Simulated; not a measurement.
# Relaxation around Na on the Ca site in CaF₂

Na on the Ca site in CaF₂, a crystal with space group Fm3̄m: charge state +1, in a supercell of 81 atoms whose total spin moment was set to 2 μB. The atoms were relaxed with PBEsol.

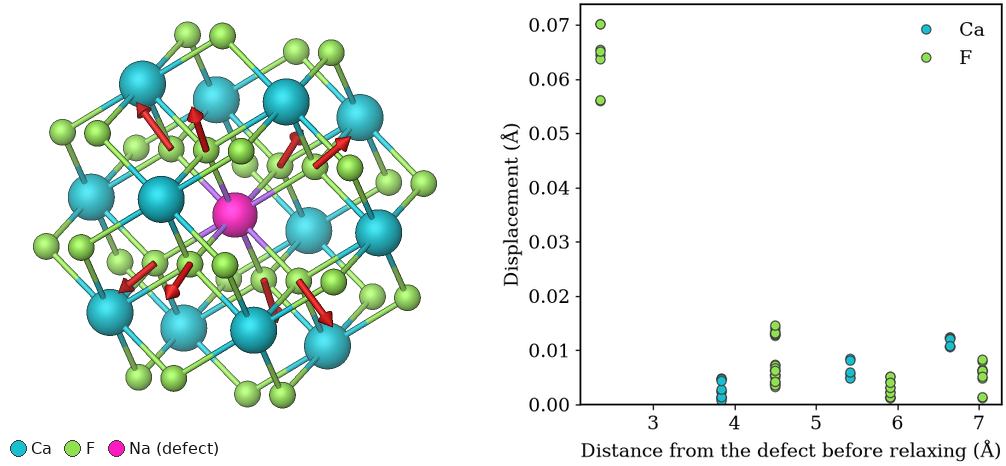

Left: the surroundings of the defect before relaxing, with arrows 21 times as long as the displacements. Right: how far each other atom moves.

The nearest neighbours of the Na atom are eight F. Their distance from it grows from 2.35 to 2.41 Å on average. The largest displacement of another atom is 0.07 Å; beyond 5.7 Å, half the shortest distance between a defect and its periodic image, no atom moves by more than 0.02 Å.

The run (relaxation of atoms, PBEsol, spin-polarised, NaCa26F54, 81 atoms, charge +1, k-mesh 1×1×1, cutoff 420 eV) took 9.6 min on 4 threads of Arm Neoverse V2, shared host.
